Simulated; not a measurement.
## Geometry relaxation of MgF$_{2}$

The run: geometry relaxation of MgF$_{2}$ (12 atoms in the cell). Method and program: DFT, PBE, plane-wave PAW, default files, scalar-relativistic, no spin polarisation.

The structure derives from an entry of the Crystallography Open Database. It belongs to a series of runs on one base structure; here: ions relaxed at fixed cell. Figures and captions count atoms from 1; the log counts them from 0 in places.

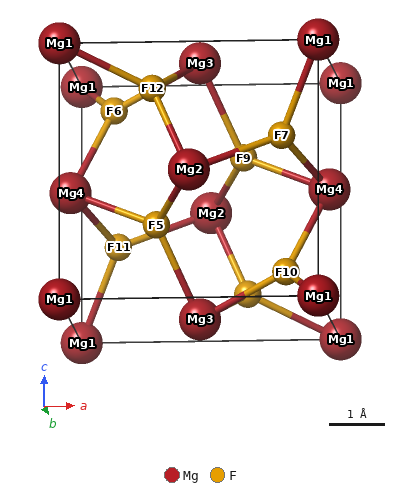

*The structure as given in the input (ball-and-stick view of the cell of the calculation, seen at an oblique angle; atoms are numbered from 1 in the order of the input).*

### Input
```yaml
crystal:
  lattice:
    - [4.7615, 0.0, 0.0]
    - [0.0, 4.7615, 0.0]
    - [0.0, 0.0, 4.7615]
  atoms:
    - { symbol: Mg, position: [0.0, 0.0, 0.0] }
    - { symbol: Mg, position: [0.5, 0.0, 0.5] }
    - { symbol: Mg, position: [0.5, 0.5, 0.0] }
    - { symbol: Mg, position: [0.0, 0.5, 0.5] }
    - { symbol: F, position: [0.3451, 0.3451, 0.3451] }
    - { symbol: F, position: [0.1549, 0.6549, 0.8451] }
    - { symbol: F, position: [0.8451, 0.1549, 0.6549] }
    - { symbol: F, position: [0.6549, 0.8451, 0.1549] }
    - { symbol: F, position: [0.6549, 0.6549, 0.6549] }
    - { symbol: F, position: [0.8451, 0.3451, 0.1549] }
    - { symbol: F, position: [0.1549, 0.8451, 0.3451] }
    - { symbol: F, position: [0.3451, 0.1549, 0.8451] }
kpoints:
  mp_grid: { grid: [6, 6, 6] }
scf:
  occupations: { method: fermi_dirac, width: 0.01 }
hamiltonian:
  xc: pbe
  pseudopotentials: { kind: paw }
output:
  forces: true
  stress: true
  populations: true
  efg: { quadrupole_moments_barn: { Mg: 0.1994 }, contact_densities: true }
relax:
  f_tol: 0.02
  max_steps: 60
```

Run on 1 thread of Arm Neoverse V2, 24 GiB of memory available, shared host.

Command:
```bash
dft run input.yaml --threads 1 --pin off --max-ram 3072MiB --backend cpu --events-out ev --progress --plain --runs-dir out
```

### The program's output
```
Warning: output.stress: scf.convergence.dr2_threshold = 1e-7 eV (the SCF's general default) is looser than the 1.2e-9 eV advised for a printed stress (1e-10 eV for each atom of the cell: 12). What an SCF threshold leaves in a stress goes as its square root, and in the free energy as the threshold itself, and one threshold admits the most on a small cell: of the crystals measured, under no hybrid functional and no lock of the moments, on runs that ended without the residual-converged pass, on stresses that held no estimate of that error, the worst erred by over 100 MPa in a component at 1e-7 eV an atom and by under 5 at 1e-10. Every solve of this run answers to scf.convergence.dr2_threshold, and the tensor of one is reported: a single SCF on the reported geometry and on this run's grids (its basis.xc_grid and basis.ecutrho_ratio typed), with scf.convergence.dr2_threshold at 1.2e-9 eV or tighter, prints it and tightens no other solve. Else set scf.convergence.dr2_threshold to 1.2e-9 eV or tighter. The threshold is an SCF's pass mark: one that does not reach it within its budget of iterations ends unconverged, or closes short of it on a stop that the run arms, and scf.convergence.dr2_threshold's page says what that costs each kind of run
Engine: dft, aarch64-unknown-linux-gnu
Pseudopotentials: kind: paw
Pseudopotential: Mg, paw, valence charge 10, recommended cutoff 420 eV (normal), Mg.paw
Pseudopotential: F, paw, valence charge 7, recommended cutoff 420 eV (normal), F.paw
Functional definition: PBE
  parameter kappa = 0.804
  parameter beta = 0.06672455060314922
  exchange = pbe_x(kappa = kappa, mu = beta*pi^2/3)
  correlation = pbe_c(beta = beta)
Crystal: 12 atoms, lattice volume = 107.952 Å³
Basis set: ecut = 420 eV, 2103 PW (Γ), exchange–correlation on 64×64×64 points (8 copies of the dense FFT grid, shifted against one another)
Bands: 60, of which v1, the nominal top of the filled ones, is band 48 counted from 1 (47 counted from 0)
Symmetry: 24 space group operations
Space group: Pa-3 (ITA 205), of the structure as read, at distance tolerance 4.8e-5 Å
k-points: 24 of 216
Non-local potential: Mg, projectors of the file, l = 0: 3, l = 1: 2, l = 2: 1
Non-local potential: F, projectors of the file, l = 0: 2, l = 1: 2, l = 2: 1
PAW form: soft (Blöchl's): semilocal exchange-correlation on the pseudo side does not see the compensation charge
PAW one-centre angular grid: Mg, 110 points (default); XC on 64 Gauss nodes
PAW one-centre angular grid: F, 110 points (default); XC on 64 Gauss nodes
Initial density: superposition of atomic densities (neutral atoms: chi_scale 0, normalization atom), corrected by the library's trained network
Initial wavefunctions: pseudopotential atomic-orbital guess
Functional: x = pbe(κ = 0.804, μ = 0.2195149727645171), c = pbe(β = 0.06672455060314922)
SCF iter   1: F=—  HF=-14180.326815 eV  |F-HF|=—  |Δ(HF+E_count)|=         —  Δρ=1.05e-3  dr2=9.12e-4  ethr=1.77e-3  ⟨swp⟩=6.8  Hψ=6264  notcnv=0  defer=15
preconditioner: auto → Resta (q_TF=auto, 2.675 Å⁻¹)  ε∞=2.9  [insulator: Δε(μ)=7.941 eV  Ē_g=20.876 eV  σ=0.010 eV  W_gap=1.00  n_scr=32 (ndim 8)  ℏωp=28.6 eV  f_vac=0.000  D(μ)=0.00/eV (n_scr^D=0)  ε∞_Penn≈2.9]
SCF iter   2: F=—  HF=-14180.329318 eV  |F-HF|=—  |Δ(HF+E_count)|=   2.50e-3  Δρ=6.31e-4  dr2=3.34e-4  ethr=9.50e-7  ⟨swp⟩=2.7  Hψ=2902  notcnv=0  defer=151
SCF iter   3: F=—  HF=-14180.329581 eV  |F-HF|=—  |Δ(HF+E_count)|=   2.64e-4  Δρ=3.35e-4  dr2=6.69e-5  ethr=3.48e-7  ⟨swp⟩=2.0  Hψ=2189  notcnv=0  defer=151
iter 4 did not close the SCF: its close was put off for the readings that it lacked (scf_convergence_deferred on its scf_iter line)
SCF iter   4: F=-14180.329560 eV  HF=-14180.329560 eV  |F-HF|=7.39e-7  |Δ(HF+E_count)|=   2.14e-5  Δρ=7.79e-5  dr2=3.15e-6  ethr=6.97e-8  ⟨swp⟩=2.0  Hψ=1927  notcnv=0  defer=151
iter 5 did not close the SCF: its close was put off for the readings that it lacked (scf_convergence_deferred on its scf_iter line)
SCF iter   5: F=-14180.329561 eV  HF=-14180.329561 eV  |F-HF|=1.27e-7  |Δ(HF+E_count)|=   1.64e-6  Δρ=1.70e-5  dr2=1.73e-7  ethr=3.28e-9  ⟨swp⟩=2.0  Hψ=2399  notcnv=0  defer=151
SCF iter   6: F=-14180.329561 eV  HF=-14180.329561 eV  |F-HF|=3.71e-9  |Δ(HF+E_count)|=   3.72e-8  Δρ=8.57e-6  dr2=4.94e-8  ethr=1.80e-10  ⟨swp⟩=1.9  Hψ=3813  notcnv=0
SCF 1 converged in 6 iterations: F = -14180.329561 eV  dr2 = 4.94e-8
  greatest PAW one-centre occupation: 1.000 electrons in one spin orbital (limit 2), on the Mg atom at site 3 (counted from 0), in its partial waves of l = 0
relax step   1: F+E_penalty+E_count = -14180.32956135 eV  Δ(F+E_penalty+E_count) = +0.000e0 eV  max|allowed force component| = 4.652e-3 eV/Å  Δτ_max = 0.0000 Å  (6 SCF iters, dr2 threshold 1.00e-5 eV, accepted)
Initial density: handed on by an earlier stage of this run
Initial wavefunctions: those handed on with the density
iter 1 solved again at ethr=6.67e-11 eV; its pass at ethr=3.10e-3 eV (dr2=6.40e-8 eV) is discarded
SCF iter   1: F=—  HF=-14180.327560 eV  |F-HF|=—  |Δ(HF+E_count)|=         —  Δρ=1.08e-5  dr2=6.59e-8  ethr=6.67e-11  ⟨swp⟩=1.0  Hψ=3570  notcnv=0  defer=151
preconditioner: auto → Resta (q_TF=auto, 2.675 Å⁻¹)  ε∞=2.9  [insulator: Δε(μ)=7.935 eV  Ē_g=20.873 eV  σ=0.010 eV  W_gap=1.00  n_scr=32 (ndim 8)  ℏωp=28.6 eV  f_vac=0.000  D(μ)=0.00/eV (n_scr^D=0)  ε∞_Penn≈2.9]
SCF iter   2: F=—  HF=-14180.329561 eV  |F-HF|=—  |Δ(HF+E_count)|=   2.00e-3  Δρ=4.33e-6  dr2=7.41e-9  ethr=6.67e-11  ⟨swp⟩=4.0  Hψ=4608  notcnv=0
SCF iter   3: F=-14180.329561 eV  HF=-14180.329561 eV  |F-HF|=5.47e-9  |Δ(HF+E_count)|=   7.89e-9  Δρ=2.20e-6  dr2=2.76e-9  ethr=7.71e-12  ⟨swp⟩=2.0  Hψ=3981  notcnv=0
SCF 2 converged in 3 iterations: F = -14180.329561 eV  dr2 = 2.76e-9
relax step   2: F+E_penalty+E_count = -14180.32956137 eV  Δ(F+E_penalty+E_count) = -2.224e-8 eV  max|allowed force component| = 4.653e-3 eV/Å  Δτ_max = 0.0000 Å  (3 SCF iters, accepted)
```

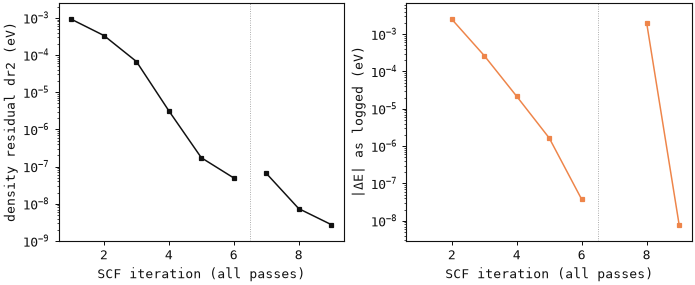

*Convergence of the self-consistent field: density residual dr2 and size of the energy change against the SCF iteration. The dotted lines part the SCF passes of the relaxation: geometry steps, rejected trials and re-solves on a re-selected basis.*

The passes take 6 and 3 iterations.

```
NSCF: frozen V_eff on 24 k-points
the band table was solved once a step of the walk had ended and its energy, with any forces and stress, was formed, with the checks that follow a solve (6057 applications of the Hamiltonian). They found nothing against the state; the energy, forces and stress were not computed again (output.eigenvalues in the input reference)
SCF converged after 3 iterations
Free energy (F): -14180.329561 eV
Harris-Foulkes:  -14180.329561 eV  (|F-HF|=5.47e-9)
Internal energy: -14180.329561 eV  (E = F + TS)
E sigma→0 (E₀):  -14180.329561 eV
Fermi energy:    8.804945 eV
--- Per-component energies (eV) ---
  E_band       = -1418.739102
  E_kinetic    = 1990.784178
  E_local      = -9421.975638  (includes V_loc(G=0)·N_el)
  E_nonlocal   = 969.676011
  E_hartree    = 3333.433812
  E_xc         = -766.250240
  E_vxc        = -983.821771  (∫ρ·V_xc dr)
  E_paw        = -2776.281830  (= ΣΔE_a)
  E_vpaw       = -640.287749  (= ΣTr[D̂ρ^β])
  E_aug_tail   = 0.016624  (compensation charges beyond the density's cutoff)
  E_ewald      = -7509.732478
  E_smearing   = -0.000000  (= −TS)
  E_closure    = 0.000000  (closes the sum)
  Σ components = -14180.329561   (vs F -14180.329561, Δ=0.00e0)
--- Forces (eV/Å), atoms counted from 1 ---
  atom   1  Mg     0.00000000    -0.00000000     0.00000000
  atom   2  Mg     0.00000000    -0.00000000     0.00000000
  atom   3  Mg     0.00000000    -0.00000000    -0.00000000
  atom   4  Mg     0.00000000    -0.00000000    -0.00000000
  atom   5  F     -0.00465311    -0.00465311    -0.00465311
  atom   6  F      0.00465311     0.00465311    -0.00465311
  atom   7  F     -0.00465311     0.00465311     0.00465311
  atom   8  F      0.00465311    -0.00465311     0.00465311
  atom   9  F      0.00465311     0.00465311     0.00465311
  atom  10  F     -0.00465311    -0.00465311     0.00465311
  atom  11  F      0.00465311    -0.00465311    -0.00465311
  atom  12  F     -0.00465311     0.00465311    -0.00465311
  max |Σ_I F_I| component: 2.60e-18 eV/Å
--- Stress (GPa, compression-positive) ---
       21.891090      -0.000000       0.000000
       -0.000000      21.891090       0.000000
        0.000000       0.000000      21.891090
  P = ⅓ Tr σ = 21.8911 GPa (218.911 kbar)
--- PAW observables at the nuclei: V_zz in 10²¹ V/m², potentials from the cell's mean, atoms counted from 1 ---
  atom   1  Mg V_zz =    +1.496028   η = 0.0000   by run symmetry: allowed   C_q = +7.2131 MHz
            electrostatic potential = -1103.177742 V   contact ρ = 7795.782404 e/Å³
  atom   2  Mg V_zz =    +1.496028   η = 0.0000   by run symmetry: allowed   C_q = +7.2131 MHz
            electrostatic potential = -1103.177742 V   contact ρ = 7795.782404 e/Å³
  atom   3  Mg V_zz =    +1.496028   η = 0.0000   by run symmetry: allowed   C_q = +7.2131 MHz
            electrostatic potential = -1103.177742 V   contact ρ = 7795.782404 e/Å³
  atom   4  Mg V_zz =    +1.496028   η = 0.0000   by run symmetry: allowed   C_q = +7.2131 MHz
            electrostatic potential = -1103.177742 V   contact ρ = 7795.782404 e/Å³
  atom   5  F  V_zz =    -4.643118   η = 0.0000   by run symmetry: allowed
            electrostatic potential = -738.569245 V   contact ρ = 3125.360725 e/Å³
  atom   6  F  V_zz =    -4.643118   η = 0.0000   by run symmetry: allowed
            electrostatic potential = -738.569245 V   contact ρ = 3125.360725 e/Å³
  atom   7  F  V_zz =    -4.643118   η = 0.0000   by run symmetry: allowed
            electrostatic potential = -738.569245 V   contact ρ = 3125.360725 e/Å³
  atom   8  F  V_zz =    -4.643118   η = 0.0000   by run symmetry: allowed
            electrostatic potential = -738.569245 V   contact ρ = 3125.360725 e/Å³
  atom   9  F  V_zz =    -4.643118   η = 0.0000   by run symmetry: allowed
            electrostatic potential = -738.569245 V   contact ρ = 3125.360725 e/Å³
  atom  10  F  V_zz =    -4.643118   η = 0.0000   by run symmetry: allowed
            electrostatic potential = -738.569245 V   contact ρ = 3125.360725 e/Å³
  atom  11  F  V_zz =    -4.643118   η = 0.0000   by run symmetry: allowed
            electrostatic potential = -738.569245 V   contact ρ = 3125.360725 e/Å³
  atom  12  F  V_zz =    -4.643118   η = 0.0000   by run symmetry: allowed
            electrostatic potential = -738.569245 V   contact ρ = 3125.360725 e/Å³
--- Band table (eV; the first three rows and the last of 24) ---
  k-point 0: bands = ["-65.8399", "-65.8374", "-65.8374", "-65.8374", "-32.6424", "-32.6400", "-32.6400", "-32.6400", "-32.6099", "-32.6099", "-32.6099", "-32.5905", "-32.5905", "-32.5847", "-32.5847", "-32.5847", "-16.6003", "-15.4895", "-15.4895", "-15.4895", "-15.3492", "-15.3492", "-15.3492", "-14.8352", "0.8295", "0.8295", "0.8295", "1.3864", "1.3864", "1.3864", "1.8661", "1.8661", "2.2789", "2.2789", "2.2789", "3.5811", "3.7188", "3.7188", "3.7413", "3.7413", "3.7413", "3.8154", "3.8154", "3.8154", "4.3093", "4.8295", "4.8295", "4.8295", "12.7648", "18.5187", "18.5187", "18.5187", "19.7518", "19.7518", "19.7518", "21.0212", "21.0212", "21.0212", "21.0857", "21.0857"]
  k-point 1: bands = ["-65.8397", "-65.8375", "-65.8374", "-65.8374", "-32.6418", "-32.6395", "-32.6389", "-32.6385", "-32.6102", "-32.6093", "-32.6092", "-32.5922", "-32.5902", "-32.5867", "-32.5861", "-32.5851", "-16.5409", "-15.6166", "-15.4826", "-15.4705", "-15.3591", "-15.3131", "-15.3120", "-14.8699", "0.7352", "0.8943", "1.0216", "1.2392", "1.4281", "1.4747", "1.7264", "2.0133", "2.2651", "2.2752", "2.5053", "3.3996", "3.5284", "3.6601", "3.7103", "3.7317", "3.7573", "3.8192", "3.8578", "3.9900", "4.2633", "4.7273", "4.7869", "4.8159", "13.1068", "17.6954", "18.4929", "18.6910", "19.6763", "19.7970", "20.1511", "20.5644", "20.7644", "20.8509", "21.0070", "21.1567"]
  k-point 2: bands = ["-65.8392", "-65.8380", "-65.8374", "-65.8374", "-32.6404", "-32.6387", "-32.6362", "-32.6354", "-32.6100", "-32.6077", "-32.6070", "-32.5968", "-32.5910", "-32.5894", "-32.5892", "-32.5863", "-16.3736", "-15.8584", "-15.4593", "-15.4201", "-15.3863", "-15.3110", "-15.2181", "-14.9639", "0.6410", "0.9146", "1.1135", "1.5370", "1.5425", "1.5433", "1.6640", "2.1360", "2.1953", "2.3305", "2.9177", "3.0505", "3.2089", "3.4171", "3.6286", "3.7199", "3.7749", "3.7847", "3.8962", "4.0693", "4.2682", "4.6666", "4.6871", "4.7785", "13.9891", "16.4366", "18.5538", "19.0930", "19.3965", "19.8319", "19.9026", "20.1857", "20.3056", "20.3600", "21.0381", "21.3974"]
  k-point 23: bands = ["-65.8380", "-65.8380", "-65.8380", "-65.8380", "-32.6436", "-32.6436", "-32.6436", "-32.6436", "-32.6042", "-32.6042", "-32.6042", "-32.6042", "-32.5848", "-32.5848", "-32.5848", "-32.5848", "-15.5541", "-15.5541", "-15.5541", "-15.5541", "-15.4749", "-15.4749", "-15.4749", "-15.4749", "1.1898", "1.1898", "1.1898", "1.1898", "2.0933", "2.0933", "2.0933", "2.0933", "2.7621", "2.7621", "2.7621", "2.7621", "3.2836", "3.2836", "3.2836", "3.2836", "3.6506", "3.6506", "3.6506", "3.6506", "4.2898", "4.2898", "4.2898", "4.2898", "17.7789", "17.7789", "17.7789", "17.7789", "18.1003", "18.1003", "18.1003", "18.1003", "21.2039", "21.2039", "21.2039", "21.2039"]
--- Relaxed structure (2 steps of the walk, 2 accepted, 0 SCFs on fresh bases) ---
  F+E_penalty+E_count = -14180.32956137 eV   max|allowed force component| = 4.653e-3 eV/Å
  atoms:
    - { symbol: Mg, position: [0.0, 0.0, 0.0] }
    - { symbol: Mg, position: [0.5, 0.0, 0.5] }
    - { symbol: Mg, position: [0.5, 0.5, 0.0] }
    - { symbol: Mg, position: [0.0, 0.5, 0.5] }
    - { symbol: F, position: [0.3451, 0.3451, 0.3451] }
    - { symbol: F, position: [0.1549, 0.6549000000000001, 0.8451000000000001] }
    - { symbol: F, position: [0.8451000000000001, 0.1549, 0.6549000000000001] }
    - { symbol: F, position: [0.6549000000000001, 0.8451000000000001, 0.1549] }
    - { symbol: F, position: [0.6549000000000001, 0.6549000000000001, 0.6549000000000001] }
    - { symbol: F, position: [0.8451000000000001, 0.3451, 0.1549] }
    - { symbol: F, position: [0.1549, 0.8451000000000001, 0.3451] }
    - { symbol: F, position: [0.3451, 0.1549, 0.8451000000000001] }
--- Löwdin populations: 12 sites ---
  site symbol       q [e]
     0     Mg      8.3535
     1     Mg      8.3535
     2     Mg      8.3535
     3     Mg      8.3535
     4      F      7.7754
     5      F      7.7754
     6      F      7.7754
     7      F      7.7754
     8      F      7.7754
     9      F      7.7754
    10      F      7.7754
    11      F      7.7754
  spilling = 0.003990 (of n_electrons = 96.000000)
```

### Trajectory as extended XYZ (Å, eV, eV/Å), 2 frames, from step=1 to step=2
```
12
Lattice="4.7615 0.0000 0.0000 0.0000 4.7615 0.0000 0.0000 0.0000 4.7615" Properties=species:S:1:pos:R:3:forces:R:3 step=1 energy=-14180.32956
Mg    0.0000    0.0000    0.0000    0.0000   0.0000   0.0000
Mg    2.3807    0.0000    2.3807    0.0000   0.0000   0.0000
Mg    2.3807    2.3807    0.0000    0.0000   0.0000   0.0000
Mg    0.0000    2.3807    2.3807    0.0000   0.0000   0.0000
F     1.6432    1.6432    1.6432   -0.0047  -0.0047  -0.0047
F     0.7376    3.1183    4.0239    0.0047   0.0047  -0.0047
F     4.0239    0.7376    3.1183   -0.0047   0.0047   0.0047
F     3.1183    4.0239    0.7376    0.0047  -0.0047   0.0047
F     3.1183    3.1183    3.1183    0.0047   0.0047   0.0047
F     4.0239    1.6432    0.7376   -0.0047  -0.0047   0.0047
F     0.7376    4.0239    1.6432    0.0047  -0.0047  -0.0047
F     1.6432    0.7376    4.0239   -0.0047   0.0047  -0.0047
12
Lattice="4.7615 0.0000 0.0000 0.0000 4.7615 0.0000 0.0000 0.0000 4.7615" Properties=species:S:1:pos:R:3:forces:R:3 step=2 energy=-14180.32956
Mg    0.0000    0.0000    0.0000    0.0000   0.0000   0.0000
Mg    2.3807    0.0000    2.3807    0.0000   0.0000   0.0000
Mg    2.3807    2.3807    0.0000    0.0000   0.0000   0.0000
Mg    0.0000    2.3807    2.3807    0.0000   0.0000   0.0000
F     1.6432    1.6432    1.6432   -0.0047  -0.0047  -0.0047
F     0.7376    3.1183    4.0239    0.0047   0.0047  -0.0047
F     4.0239    0.7376    3.1183   -0.0047   0.0047   0.0047
F     3.1183    4.0239    0.7376    0.0047  -0.0047   0.0047
F     3.1183    3.1183    3.1183    0.0047   0.0047   0.0047
F     4.0239    1.6432    0.7376   -0.0047  -0.0047   0.0047
F     0.7376    4.0239    1.6432    0.0047  -0.0047  -0.0047
F     1.6432    0.7376    4.0239   -0.0047   0.0047  -0.0047
```

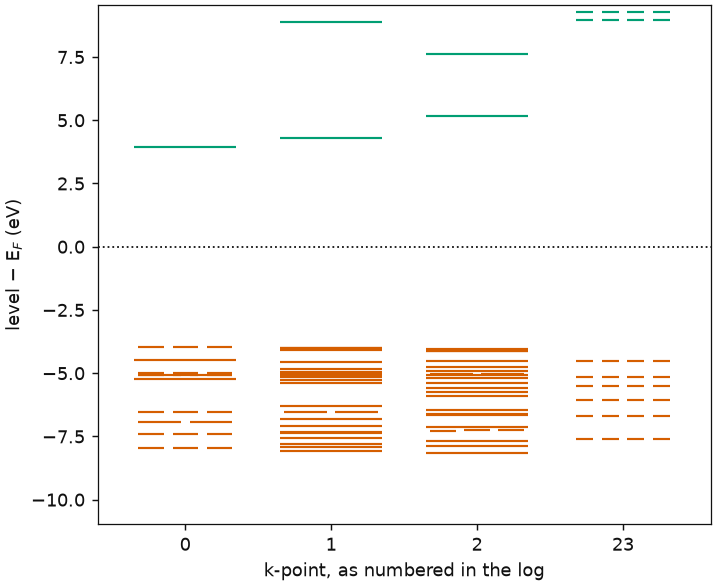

*Kohn–Sham levels near the Fermi level (dotted) at the few k-points that the log prints; levels within 0.02 eV of each other stand side by side.*

Among these points the highest filled and lowest empty levels are 7.94 eV apart, which is the gap on the mesh.

### Key numbers

| quantity | value |
| --- | --- |
| outcome | converged |
| space group (tolerance 0.01 Å) | Pa-3 (205) |
| electrons treated | 96 |
| free energy | −14180.3296 eV |
| Fermi energy | 8.805 eV |
| gap on the k-point mesh | 7.94 eV |
| pressure | 21.89 GPa |
| final volume | 107.95 Å³ |
| field gradient V_zz (10²¹ V/m²) | Mg 1.50, Mg 1.50, Mg 1.50, Mg 1.50, F −4.64, F −4.64, F −4.64, F −4.64 (the first 8 of 12 sites) |
| largest force (length of the vector) at the end | 0.008 eV/Å |
| final cell | a = 4.761 Å, b = 4.761 Å, c = 4.761 Å, α = 90.00°, β = 90.00°, γ = 90.00° |
| wall time | 15 s |
| peak memory | 0.41 GiB |

### Remarks

The program warns: the SCF threshold is looser than advised for the printed stress. The cell is under a pressure of 22 GPa at this level, so it is not at its equilibrium volume.
